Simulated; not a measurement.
# CsO2: relaxation, part 2 of 3

The task: find the equilibrium structure of CsO2.

DFT LDA, scalar-relativistic, plane waves, PAW.

## (3) Coarse relaxation

File input.yaml:

```yaml
crystal:
  lattice:
    - [-2.2385, 2.2385, 3.675]
    - [2.2385, -2.2385, 3.675]
    - [2.2385, 2.2385, -3.675]
  atoms:
    - { symbol: Cs, position: [0.0, 0.0, 0.0] }
    - { symbol: O, position: [0.4189, 0.4189, 0.0] }
    - { symbol: O, position: [0.5811, 0.5811, 0.0] }
basis:
  ecutwfc: 420
kpoints:
  mp_grid: { grid: [6, 6, 6] }
hamiltonian:
  xc: lda
scf:
  occupations: { method: gaussian, width: 0.1 }
output:
  forces: true
  stress: true
  eigenvalues: true
relax:
  adjacent_minimum: "off"
  f_tol: 0.05
  max_steps: 80
  cell: { stress_tol: 0.5 }
```

Started as:

```console
> dft run input.yaml --threads 1 --pin off --max-ram 3072MiB --backend cpu --events-out ev --progress --plain --runs-dir out
```

Log:

```text
Warning: RAYON_NUM_THREADS=1 ignored (pool sized by the plan → 1); use --threads N
Engine: dft, x86_64-unknown-linux-gnu
Pseudopotentials: kind: paw
Pseudopotential: Cs, paw, valence charge 9, recommended cutoff 420 eV (normal), Cs.paw
Pseudopotential: O, paw, valence charge 6, recommended cutoff 420 eV (normal), O.paw
Functional definition: SPW92
  exchange = slater_x
  correlation = pw_c
Crystal: 3 atoms, lattice volume = 73.660 Å³
Basis set: ecut = 420 eV, 1461 PW (Γ)
Bands: 15, of which v1, the nominal top of the filled ones, is band 11 counted from 1 (10 counted from 0)
Symmetry: 16 space group operations
Space group: I4/mmm (ITA 139), of the structure as read, at distance tolerance 4.2e-5 Å
k-points: 30 of 216
Non-local potential: Cs, projectors of the file, l = 0: 3, l = 1: 2, l = 2: 2, l = 3: 2
Non-local potential: O, projectors of the file, l = 0: 2, l = 1: 2, l = 2: 1
PAW form: soft (Blöchl's): semilocal exchange-correlation on the pseudo side does not see the compensation charge
PAW frozen core: Cs, regenerated for the run's functional, and the local potential with it (the file was generated under x = pbe(κ = 0.804, μ = 0.2195149727645171), c = pbe(β = 0.06672455060314922))
PAW frozen core: O, regenerated for the run's functional, and the local potential with it (the file was generated under x = pbe(κ = 0.804, μ = 0.2195149727645171), c = pbe(β = 0.06672455060314922))
PAW one-centre angular grid: Cs, 194 points (default); XC on 64 Gauss nodes
PAW one-centre angular grid: O, 110 points (default); XC on 64 Gauss nodes
Initial density: superposition of atomic densities (neutral atoms: chi_scale 0, normalization atom), corrected by the library's trained network
Initial wavefunctions: pseudopotential atomic-orbital guess
Functional: x = slater, c = lda
SCF iter   1: F=—  HF=-6612.247850 eV  |F-HF|=—  |Δ(HF+E_count)|=         —  Δρ=1.48e-2  dr2=1.96e-1  ethr=1.77e-3  ⟨swp⟩=6.2  Hψ=2742  notcnv=0
preconditioner: auto → LDOS  [metal: Δε(μ)=0.028 eV  Ē_g=11.621 eV  σ=0.100 eV  W_gap=0.16  n_scr=14 (ndim 8)  ℏωp=17.8 eV  f_vac=0.107  D(μ)=8.10/eV (n_scr^D=120)  β→1.0]
SCF iter   2: F=—  HF=-6612.203348 eV  |F-HF|=—  |Δ(HF+E_count)|=   4.45e-2  Δρ=6.59e-3  dr2=4.43e-2  ethr=9.36e-4  ⟨swp⟩=2.0  Hψ=781  notcnv=0
SCF iter   3: F=—  HF=-6612.193386 eV  |F-HF|=—  |Δ(HF+E_count)|=   9.96e-3  Δρ=1.82e-3  dr2=3.03e-3  ethr=2.11e-4  ⟨swp⟩=2.5  Hψ=666  notcnv=0
SCF iter   4: F=—  HF=-6612.192599 eV  |F-HF|=—  |Δ(HF+E_count)|=   7.87e-4  Δρ=2.65e-4  dr2=4.29e-5  ethr=1.44e-5  ⟨swp⟩=2.1  Hψ=770  notcnv=0
SCF iter   5: F=—  HF=-6612.192591 eV  |F-HF|=—  |Δ(HF+E_count)|=   7.89e-6  Δρ=3.58e-5  dr2=7.18e-7  ethr=2.04e-7  ⟨swp⟩=2.1  Hψ=712  notcnv=0
SCF iter   6: F=-6612.192591 eV  HF=-6612.192591 eV  |F-HF|=5.69e-9  |Δ(HF+E_count)|=   1.88e-7  Δρ=7.53e-6  dr2=2.94e-8  ethr=4.76e-10  ⟨swp⟩=7.3  Hψ=2415  notcnv=0
SCF 1 converged in 6 iterations: F = -6612.192591 eV  dr2 = 2.94e-8
relax step   1: F+E_penalty+E_count = -6612.19259109 eV  Δ(F+E_penalty+E_count) = +0.000e0 eV  max|allowed force component| = 7.789e0 eV/Å  Δτ_max = 0.0000 Å  P = +2.992 GPa  Ω = 73.660 Å³  (6 SCF iters, dr2 threshold 1.00e-7 eV, accepted)
Crystal: 3 atoms, lattice volume = 64.385 Å³
Basis set: ecut = 420 eV, 1251 PW (Γ)
Initial density: handed on by an earlier stage of this run
Initial wavefunctions: those handed on with the density
iter 1 solved again at ethr=9.76e-4 eV; its pass at ethr=3.10e-3 eV (dr2=2.05e-1 eV) is discarded
SCF iter   1: F=—  HF=-6612.770519 eV  |F-HF|=—  |Δ(HF+E_count)|=         —  Δρ=2.32e-2  dr2=2.05e-1  ethr=9.76e-4  ⟨swp⟩=1.0  Hψ=3754  notcnv=0
preconditioner: auto → LDOS  [metal: Δε(μ)=0.014 eV  Ē_g=12.000 eV  σ=0.100 eV  W_gap=0.08  n_scr=14 (ndim 8)  ℏωp=19.1 eV  f_vac=0.035  D(μ)=7.34/eV (n_scr^D=104)  β→1.0]
SCF iter   2: F=—  HF=-6612.717868 eV  |F-HF|=—  |Δ(HF+E_count)|=   5.27e-2  Δρ=5.68e-3  dr2=1.65e-2  ethr=9.76e-4  ⟨swp⟩=2.3  Hψ=833  notcnv=0
SCF iter   3: F=—  HF=-6612.714503 eV  |F-HF|=—  |Δ(HF+E_count)|=   3.36e-3  Δρ=3.07e-3  dr2=6.69e-3  ethr=7.86e-5  ⟨swp⟩=2.4  Hψ=961  notcnv=0
SCF iter   4: F=—  HF=-6612.712744 eV  |F-HF|=—  |Δ(HF+E_count)|=   1.76e-3  Δρ=7.75e-4  dr2=3.16e-4  ethr=3.19e-5  ⟨swp⟩=2.1  Hψ=678  notcnv=0
SCF iter   5: F=—  HF=-6612.712658 eV  |F-HF|=—  |Δ(HF+E_count)|=   8.59e-5  Δρ=1.10e-4  dr2=5.70e-6  ethr=1.51e-6  ⟨swp⟩=2.0  Hψ=718  notcnv=0
SCF iter   6: F=—  HF=-6612.712657 eV  |F-HF|=—  |Δ(HF+E_count)|=   9.07e-7  Δρ=1.32e-5  dr2=1.16e-7  ethr=1.43e-9  ⟨swp⟩=5.1  Hψ=2543  notcnv=0
SCF iter   7: F=-6612.712657 eV  HF=-6612.712657 eV  |F-HF|=3.70e-10  |Δ(HF+E_count)|=   9.65e-8  Δρ=1.66e-6  dr2=1.80e-9  ethr=5.53e-10  ⟨swp⟩=2.0  Hψ=1487  notcnv=0
SCF 2 converged in 7 iterations: F = -6612.712657 eV  dr2 = 1.80e-9
relax step   2: F+E_penalty+E_count = -6612.71265699 eV  Δ(F+E_penalty+E_count) = -5.201e-1 eV  max|allowed force component| = 2.746e0 eV/Å  Δτ_max = 0.0653 Å  P = +1.836 GPa  Ω = 64.385 Å³  energy of the carried Pulay correction = +3.018e-2 eV  (7 SCF iters, dr2 threshold 3.00e-7 eV, accepted)
Crystal: 3 atoms, lattice volume = 61.877 Å³
Basis set: ecut = 420 eV, 1223 PW (Γ)
iter 1 solved again at ethr=1.05e-4 eV; its pass at ethr=3.10e-3 eV (dr2=2.21e-2 eV) is discarded
SCF iter   1: F=—  HF=-6612.794012 eV  |F-HF|=—  |Δ(HF+E_count)|=         —  Δρ=7.67e-3  dr2=2.13e-2  ethr=1.05e-4  ⟨swp⟩=1.1  Hψ=3386  notcnv=0
preconditioner: auto → LDOS  [metal: Δε(μ)=0.014 eV  Ē_g=13.588 eV  σ=0.100 eV  W_gap=0.08  n_scr=14 (ndim 8)  ℏωp=20.6 eV  f_vac=0.038  D(μ)=7.94/eV (n_scr^D=128)  β→1.0]
SCF iter   2: F=—  HF=-6612.787666 eV  |F-HF|=—  |Δ(HF+E_count)|=   6.35e-3  Δρ=1.87e-3  dr2=1.70e-3  ethr=1.02e-4  ⟨swp⟩=2.3  Hψ=852  notcnv=0
SCF iter   3: F=—  HF=-6612.787381 eV  |F-HF|=—  |Δ(HF+E_count)|=   2.85e-4  Δρ=1.01e-3  dr2=6.72e-4  ethr=8.09e-6  ⟨swp⟩=2.2  Hψ=737  notcnv=0
SCF iter   4: F=—  HF=-6612.787193 eV  |F-HF|=—  |Δ(HF+E_count)|=   1.89e-4  Δρ=1.52e-4  dr2=1.83e-5  ethr=3.20e-6  ⟨swp⟩=2.2  Hψ=654  notcnv=0
SCF iter   5: F=—  HF=-6612.787189 eV  |F-HF|=—  |Δ(HF+E_count)|=   3.76e-6  Δρ=6.62e-5  dr2=1.33e-6  ethr=8.69e-8  ⟨swp⟩=2.0  Hψ=711  notcnv=0
SCF iter   6: F=-6612.787189 eV  HF=-6612.787189 eV  |F-HF|=1.22e-8  |Δ(HF+E_count)|=   3.87e-7  Δρ=9.88e-6  dr2=6.71e-8  ethr=1.43e-9  ⟨swp⟩=6.4  Hψ=2181  notcnv=0
SCF 3 converged in 6 iterations: F = -6612.787189 eV  dr2 = 6.71e-8
relax step   3: F+E_penalty+E_count = -6612.78718854 eV  Δ(F+E_penalty+E_count) = -7.453e-2 eV  max|allowed force component| = 9.710e-1 eV/Å  Δτ_max = 0.0179 Å  P = +1.262 GPa  Ω = 61.877 Å³  energy of the carried Pulay correction = +3.905e-2 eV  (6 SCF iters, dr2 threshold 3.00e-7 eV, accepted)
Crystal: 3 atoms, lattice volume = 62.431 Å³
iter 1 solved again at ethr=9.27e-6 eV; its pass at ethr=3.10e-3 eV (dr2=1.95e-3 eV) is discarded
SCF iter   1: F=—  HF=-6612.796057 eV  |F-HF|=—  |Δ(HF+E_count)|=         —  Δρ=2.54e-3  dr2=1.78e-3  ethr=9.27e-6  ⟨swp⟩=2.4  Hψ=2881  notcnv=0
preconditioner: auto → LDOS  [metal: Δε(μ)=0.003 eV  Ē_g=13.533 eV  σ=0.100 eV  W_gap=0.02  n_scr=14 (ndim 8)  ℏωp=20.5 eV  f_vac=0.042  D(μ)=8.23/eV (n_scr^D=128)  β→1.0]
SCF iter   2: F=—  HF=-6612.795456 eV  |F-HF|=—  |Δ(HF+E_count)|=   6.02e-4  Δρ=8.70e-4  dr2=2.05e-4  ethr=8.50e-6  ⟨swp⟩=2.0  Hψ=771  notcnv=0
SCF iter   3: F=—  HF=-6612.795380 eV  |F-HF|=—  |Δ(HF+E_count)|=   7.52e-5  Δρ=1.33e-4  dr2=8.17e-6  ethr=9.74e-7  ⟨swp⟩=2.0  Hψ=709  notcnv=0
SCF iter   4: F=—  HF=-6612.795378 eV  |F-HF|=—  |Δ(HF+E_count)|=   2.44e-6  Δρ=3.91e-5  dr2=8.49e-7  ethr=3.89e-8  ⟨swp⟩=2.2  Hψ=716  notcnv=0
SCF iter   5: F=-6612.795378 eV  HF=-6612.795378 eV  |F-HF|=7.67e-8  |Δ(HF+E_count)|=   1.23e-7  Δρ=1.17e-5  dr2=1.04e-7  ethr=1.43e-9  ⟨swp⟩=5.3  Hψ=2065  notcnv=0
SCF 4 converged in 5 iterations: F = -6612.795378 eV  dr2 = 1.04e-7
relax step   4: F+E_penalty+E_count = -6612.79537783 eV  Δ(F+E_penalty+E_count) = -8.189e-3 eV  max|allowed force component| = 1.693e-1 eV/Å  Δτ_max = 0.0073 Å  P = +0.183 GPa  Ω = 62.431 Å³  energy of the carried Pulay correction = +3.707e-2 eV  (5 SCF iters, dr2 threshold 3.00e-7 eV, accepted)
Crystal: 3 atoms, lattice volume = 62.497 Å³
iter 1 solved again at ethr=4.63e-7 eV; its pass at ethr=3.10e-3 eV (dr2=9.72e-5 eV) is discarded
SCF iter   1: F=—  HF=-6612.795563 eV  |F-HF|=—  |Δ(HF+E_count)|=         —  Δρ=7.56e-4  dr2=8.90e-5  ethr=4.63e-7  ⟨swp⟩=2.1  Hψ=2872  notcnv=0
preconditioner: auto → LDOS  [metal: Δε(μ)=0.003 eV  Ē_g=13.517 eV  σ=0.100 eV  W_gap=0.02  n_scr=14 (ndim 8)  ℏωp=20.5 eV  f_vac=0.042  D(μ)=8.21/eV (n_scr^D=128)  β→1.0]
SCF iter   2: F=—  HF=-6612.795543 eV  |F-HF|=—  |Δ(HF+E_count)|=   2.01e-5  Δρ=1.10e-4  dr2=4.03e-6  ethr=4.24e-7  ⟨swp⟩=2.0  Hψ=771  notcnv=0
SCF iter   3: F=—  HF=-6612.795542 eV  |F-HF|=—  |Δ(HF+E_count)|=   9.36e-7  Δρ=4.67e-5  dr2=1.29e-6  ethr=1.43e-9  ⟨swp⟩=6.7  Hψ=2224  notcnv=0
SCF iter   4: F=—  HF=-6612.795542 eV  |F-HF|=—  |Δ(HF+E_count)|=   2.92e-7  Δρ=2.99e-5  dr2=3.88e-7  ethr=6.12e-9  ⟨swp⟩=2.5  Hψ=657  notcnv=0
SCF iter   5: F=-6612.795542 eV  HF=-6612.795542 eV  |F-HF|=1.36e-8  |Δ(HF+E_count)|=   1.01e-7  Δρ=6.94e-6  dr2=2.11e-8  ethr=1.43e-9  ⟨swp⟩=4.8  Hψ=1777  notcnv=0
SCF 5 converged in 5 iterations: F = -6612.795542 eV  dr2 = 2.11e-8
relax step   5: F+E_penalty+E_count = -6612.79554175 eV  Δ(F+E_penalty+E_count) = -1.639e-4 eV  max|allowed force component| = 1.188e-2 eV/Å  Δτ_max = 0.0025 Å  P = +0.002 GPa  Ω = 62.497 Å³  energy of the carried Pulay correction = +3.683e-2 eV  (5 SCF iters, dr2 threshold 3.00e-7 eV, accepted)
Initial wavefunctions: pseudopotential atomic-orbital guess (no wavefunctions were taken with the density)
iter 1 solved again at ethr=4.24e-7 eV; its pass at ethr=3.10e-3 eV (dr2=8.91e-5 eV) is discarded
SCF iter   1: F=—  HF=-6612.778327 eV  |F-HF|=—  |Δ(HF+E_count)|=         —  Δρ=8.45e-4  dr2=6.18e-5  ethr=4.24e-7  ⟨swp⟩=2.9  Hψ=3756  notcnv=0
preconditioner: auto → LDOS  [metal: Δε(μ)=0.002 eV  Ē_g=13.518 eV  σ=0.100 eV  W_gap=0.01  n_scr=14 (ndim 8)  ℏωp=20.5 eV  f_vac=0.044  D(μ)=8.20/eV (n_scr^D=128)  β→1.0]
SCF iter   2: F=—  HF=-6612.778331 eV  |F-HF|=—  |Δ(HF+E_count)|=   4.07e-6  Δρ=2.02e-4  dr2=1.17e-5  ethr=2.94e-7  ⟨swp⟩=2.0  Hψ=774  notcnv=0
SCF iter   3: F=—  HF=-6612.778327 eV  |F-HF|=—  |Δ(HF+E_count)|=   3.71e-6  Δρ=3.30e-5  dr2=6.33e-7  ethr=5.59e-8  ⟨swp⟩=2.2  Hψ=716  notcnv=0
SCF iter   4: F=—  HF=-6612.778328 eV  |F-HF|=—  |Δ(HF+E_count)|=   5.60e-7  Δρ=1.55e-5  dr2=1.73e-7  ethr=3.01e-9  ⟨swp⟩=1.2  Hψ=460  notcnv=0
SCF iter   5: F=—  HF=-6612.778328 eV  |F-HF|=—  |Δ(HF+E_count)|=   4.81e-8  Δρ=2.67e-6  dr2=4.18e-9  ethr=8.24e-10  ⟨swp⟩=2.0  Hψ=586  notcnv=0
SCF iter   6: F=-6612.778328 eV  HF=-6612.778328 eV  |F-HF|=2.82e-11  |Δ(HF+E_count)|=   1.24e-9  Δρ=6.43e-7  dr2=1.56e-10  ethr=1.43e-11  ⟨swp⟩=4.0  Hψ=1527  notcnv=0
SCF 6 converged in 6 iterations: F = -6612.778328 eV  dr2 = 1.56e-10
relax step   6: F+E_penalty+E_count = -6612.77832800 eV  Δ(F+E_penalty+E_count) = +1.721e-2 eV  max|allowed force component| = 1.713e-2 eV/Å  Δτ_max = 0.0000 Å  P = -0.477 GPa  Ω = 62.497 Å³  stress off target by 5.09e-1 GPa  SCF on the basis re-selected at this cell (its energy is not comparable with the rows above)  (6 SCF iters)
basis re-selected at this cell: Δ(F+E_penalty+E_count) = +1.721e-2 eV, ΔP = -0.478 GPa vs the last step (what re-selecting the basis moved, of the pressure what is left beyond the Pulay correction that the steps carried, after the strain that the cell walked since its last selection, with what the two solves' SCF thresholds leave and, on support functions, any second-order correction that the steps lacked; it is no measure of the basis error at this ecutwfc). The dense FFT grid was sized anew with the basis: this SCF ran on 32×32×32 points, the steps before it on 36×36×36, so part of this shift can come from that change (see relax.cell in the input reference). This SCF's stress stands 5.09e-1 GPa from its target on what of the cell is left free (relax.cell.stress_tol is 5.00e-1 GPa) and its largest allowed force component is 1.71e-2 eV/Å (relax.f_tol is 5.00e-2 eV/Å): not within both, so this SCF does not close the relaxation
Crystal: 3 atoms, lattice volume = 61.451 Å³
Basis set: ecut = 420 eV, 1199 PW (Γ)
iter 1 solved again at ethr=7.28e-6 eV; its pass at ethr=3.10e-3 eV (dr2=1.53e-3 eV) is discarded
SCF iter   1: F=—  HF=-6612.783808 eV  |F-HF|=—  |Δ(HF+E_count)|=         —  Δρ=1.67e-3  dr2=1.48e-3  ethr=7.28e-6  ⟨swp⟩=1.3  Hψ=2902  notcnv=0
preconditioner: auto → LDOS  [metal: Δε(μ)=0.005 eV  Ē_g=13.558 eV  σ=0.100 eV  W_gap=0.03  n_scr=14 (ndim 8)  ℏωp=20.6 eV  f_vac=0.040  D(μ)=8.04/eV (n_scr^D=128)  β→1.0]
SCF iter   2: F=—  HF=-6612.783419 eV  |F-HF|=—  |Δ(HF+E_count)|=   3.89e-4  Δρ=6.75e-4  dr2=2.31e-4  ethr=7.05e-6  ⟨swp⟩=2.1  Hψ=668  notcnv=0
SCF iter   3: F=—  HF=-6612.783365 eV  |F-HF|=—  |Δ(HF+E_count)|=   5.39e-5  Δρ=3.55e-4  dr2=8.38e-5  ethr=1.10e-6  ⟨swp⟩=2.0  Hψ=681  notcnv=0
SCF iter   4: F=—  HF=-6612.783340 eV  |F-HF|=—  |Δ(HF+E_count)|=   2.51e-5  Δρ=7.42e-5  dr2=3.25e-6  ethr=3.99e-7  ⟨swp⟩=2.1  Hψ=614  notcnv=0
SCF iter   5: F=-6612.783339 eV  HF=-6612.783339 eV  |F-HF|=2.70e-9  |Δ(HF+E_count)|=   6.34e-7  Δρ=1.02e-5  dr2=3.08e-8  ethr=1.43e-9  ⟨swp⟩=3.9  Hψ=2360  notcnv=0
SCF 7 converged in 5 iterations: F = -6612.783339 eV  dr2 = 3.08e-8
relax step   7: F+E_penalty+E_count = -6612.78333930 eV  Δ(F+E_penalty+E_count) = -5.011e-3 eV  max|allowed force component| = 1.202e-2 eV/Å  Δτ_max = 0.0033 Å  P = +0.051 GPa  Ω = 61.451 Å³  energy of the carried Pulay correction = +3.610e-3 eV  (5 SCF iters, dr2 threshold 3.00e-7 eV, accepted)
iter 1 solved again at ethr=2.34e-7 eV; its pass at ethr=3.10e-3 eV (dr2=4.91e-5 eV) is discarded
SCF iter   1: F=—  HF=-6612.779723 eV  |F-HF|=—  |Δ(HF+E_count)|=         —  Δρ=1.38e-4  dr2=1.71e-6  ethr=2.34e-7  ⟨swp⟩=3.0  Hψ=3826  notcnv=0
preconditioner: auto → LDOS  [metal: Δε(μ)=0.006 eV  Ē_g=13.562 eV  σ=0.100 eV  W_gap=0.03  n_scr=14 (ndim 8)  ℏωp=20.6 eV  f_vac=0.041  D(μ)=8.10/eV (n_scr^D=128)  β→1.0]
SCF iter   2: F=—  HF=-6612.779723 eV  |F-HF|=—  |Δ(HF+E_count)|=   4.11e-7  Δρ=3.32e-5  dr2=3.05e-7  ethr=8.14e-9  ⟨swp⟩=2.0  Hψ=774  notcnv=0
SCF iter   3: F=—  HF=-6612.779723 eV  |F-HF|=—  |Δ(HF+E_count)|=   1.02e-7  Δρ=4.93e-6  dr2=1.25e-8  ethr=1.45e-9  ⟨swp⟩=2.4  Hψ=767  notcnv=0
SCF iter   4: F=—  HF=-6612.779723 eV  |F-HF|=—  |Δ(HF+E_count)|=   2.53e-9  Δρ=2.19e-6  dr2=3.39e-9  ethr=1.43e-11  ⟨swp⟩=4.9  Hψ=1887  notcnv=0
SCF iter   5: F=-6612.779723 eV  HF=-6612.779723 eV  |F-HF|=2.28e-10  |Δ(HF+E_count)|=  9.06e-10  Δρ=7.19e-7  dr2=2.83e-10  ethr=1.43e-11  ⟨swp⟩=4.0  Hψ=1460  notcnv=0
SCF 8 converged in 5 iterations: F = -6612.779723 eV  dr2 = 2.83e-10
relax step   8: F+E_penalty+E_count = -6612.77972327 eV  Δ(F+E_penalty+E_count) = +3.616e-3 eV  max|allowed force component| = 1.131e-2 eV/Å  Δτ_max = 0.0000 Å  P = -0.003 GPa  Ω = 61.451 Å³  stress off target by 7.02e-2 GPa  SCF on the basis re-selected at this cell (its energy is not comparable with the rows above)  (5 SCF iters)
basis re-selected at this cell: Δ(F+E_penalty+E_count) = +3.616e-3 eV, ΔP = -0.054 GPa vs the last step (what re-selecting the basis moved, of the pressure what is left beyond the Pulay correction that the steps carried, after the strain that the cell walked since its last selection, with what the two solves' SCF thresholds leave and, on support functions, any second-order correction that the steps lacked; it is no measure of the basis error at this ecutwfc). This SCF's stress stands 7.02e-2 GPa from its target on what of the cell is left free (relax.cell.stress_tol is 5.00e-1 GPa) and its largest allowed force component is 1.13e-2 eV/Å (relax.f_tol is 5.00e-2 eV/Å): within both
SCF converged after 5 iterations
Free energy (F): -6612.779723 eV
Harris-Foulkes:  -6612.779723 eV  (|F-HF|=2.28e-10)
Internal energy: -6612.739213 eV  (E = F + TS)
E sigma→0 (E₀):  -6612.759468 eV
Entropy (-TS):   -0.040510 eV (-13.503 meV/atom)
Fermi energy:    4.963698 eV
--- Per-component energies (eV) ---
  E_band       = -87.978071
  E_kinetic    = 488.168207
  E_local      = -1112.564922  (includes V_loc(G=0)·N_el)
  E_nonlocal   = 133.458814
  E_hartree    = 404.526446
  E_xc         = -316.477154
  E_vxc        = -311.299151  (∫ρ·V_xc dr)
  E_paw        = -5195.508109  (= ΣΔE_a)
  E_vpaw       = -94.798234  (= ΣTr[D̂ρ^β])
  E_aug_tail   = 0.004723  (compensation charges beyond the density's cutoff)
  E_ewald      = -1014.811616
  E_core_change = 0.464399  (= ΣΔE_core)
  E_smearing   = -0.040510  (= −TS)
  E_closure    = 0.000000  (closes the sum)
  Σ components = -6612.779723   (vs F -6612.779723, Δ=0.00e0)
--- Forces (eV/Å), atoms counted from 1 ---
  atom   1  Cs    -0.00000000    -0.00000000     0.00000000
  atom   2  O      0.00000000     0.00000000     0.01130860
  atom   3  O     -0.00000000     0.00000000    -0.01130860
  max |Σ_I F_I| component: 2.60e-18 eV/Å
--- Stress (GPa, compression-positive) ---
        0.030330       0.000000       0.000000
        0.000000       0.030330      -0.000000
        0.000000      -0.000000      -0.070192
  P = ⅓ Tr σ = -0.0032 GPa (-0.032 kbar)
--- Band table (eV; the first three rows and the last of 30) ---
  k-point 0: bands = ["-18.7123", "-15.1402", "-8.6780", "-2.2073", "-2.2073", "-1.8392", "-1.7004", "0.2010", "0.2010", "4.4793", "4.4793", "9.3505", "10.1546", "12.7094", "12.9049"]
  k-point 1: bands = ["-18.6778", "-15.1590", "-8.7115", "-2.4245", "-2.1276", "-1.7291", "-1.5238", "-0.6070", "0.2851", "4.3292", "4.7476", "10.2523", "11.0797", "11.9129", "12.6317"]
  k-point 2: bands = ["-18.6215", "-15.1517", "-8.7829", "-2.9198", "-2.8158", "-1.7190", "-1.6332", "0.0564", "0.4601", "4.0424", "5.0400", "11.2309", "11.6372", "12.6423", "13.1477"]
  k-point 29: bands = ["-18.6259", "-15.1491", "-9.0691", "-2.6637", "-2.6637", "-1.8301", "-1.5031", "0.4917", "0.4917", "5.1161", "5.1161", "8.6933", "11.1796", "11.9204", "13.6781"]
--- Relaxed structure (6 steps of the walk, 6 accepted, 2 SCFs on fresh bases) ---
  F+E_penalty+E_count = -6612.77972327 eV   max|allowed force component| = 1.131e-2 eV/Å   (the final SCF, on the basis selected at the relaxed cell)
  cell:  # Å, volume = 61.4509 Å³
    - [-2.101035953906747, 2.101035953906747, 3.4801780397738957]
    - [2.101035953906747, -2.101035953906747, 3.4801780397738957]
    - [2.101035953906747, 2.101035953906747, -3.4801780397738957]
  atoms:
    - { symbol: Cs, position: [9.440671978105066e-19, 9.440671978105066e-19, 5.265262463366005e-35] }
    - { symbol: O, position: [0.40578348505603773, 0.40578348505603773, -2.376735086563317e-35] }
    - { symbol: O, position: [0.5942165149439624, 0.5942165149439624, -3.5830671934496434e-35] }
```

It took 20 s on 1 thread of AMD EPYC 7R43 (Zen 3), shared host; peak memory 0.41 GiB.

The steps of the relaxation:

```csv
step,energy from step 1 (eV/cell),largest force component (eV/Å),pressure (GPa),volume (Å³)
1,0.0000,7.7895,2.99,73.66
2,-0.5201,2.7462,1.84,64.38
3,-0.5946,0.9710,1.26,61.88
4,-0.6028,0.1693,0.18,62.43
5,-0.6030,0.0119,0.00,62.50
6,-0.5857,0.0171,-0.48,62.50
7,-0.5907,0.0120,0.05,61.45
8,-0.5871,0.0113,0.00,61.45
```

Step 1 is the start. Steps 6, 8 each repeat the geometry before them on a plane-wave basis chosen anew, so the energy can jump there without any move.

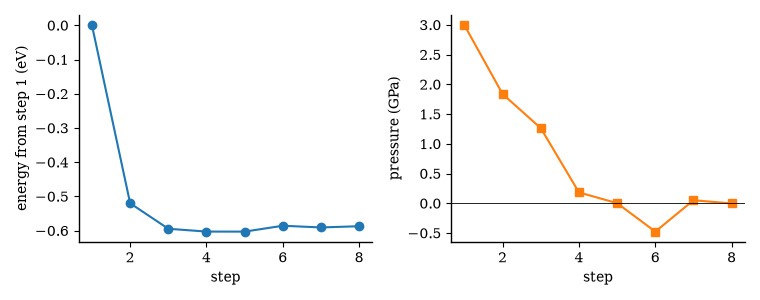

Energy and pressure along the relaxation.

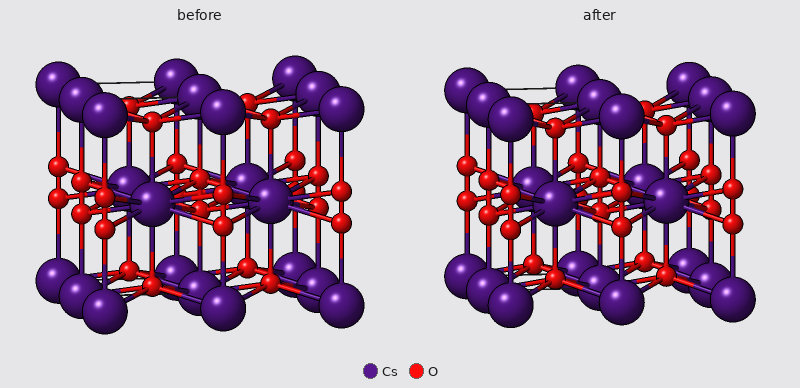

Before and after, at one scale.

Lengths and angles in the start's conventional setting:

|  | before | after | change |
| --- | --- | --- | --- |
| a (Å) | 4.477 | 4.202 | -6.1 % |
| b (Å) | 4.477 | 4.202 | -6.1 % |
| c (Å) | 7.350 | 6.960 | -5.3 % |
| volume (Å³/atom) | 24.55 | 20.48 | -16.6 % |
| shortest distance (Å) | 1.192 | 1.312 | +10.0 % |
| space group (0.01 Å) | I4/mmm | I4/mmm | same |

Forces and stress were held to the start's 16 operations: a distortion of lower symmetry was not tested.

[end of part 2 of 3]
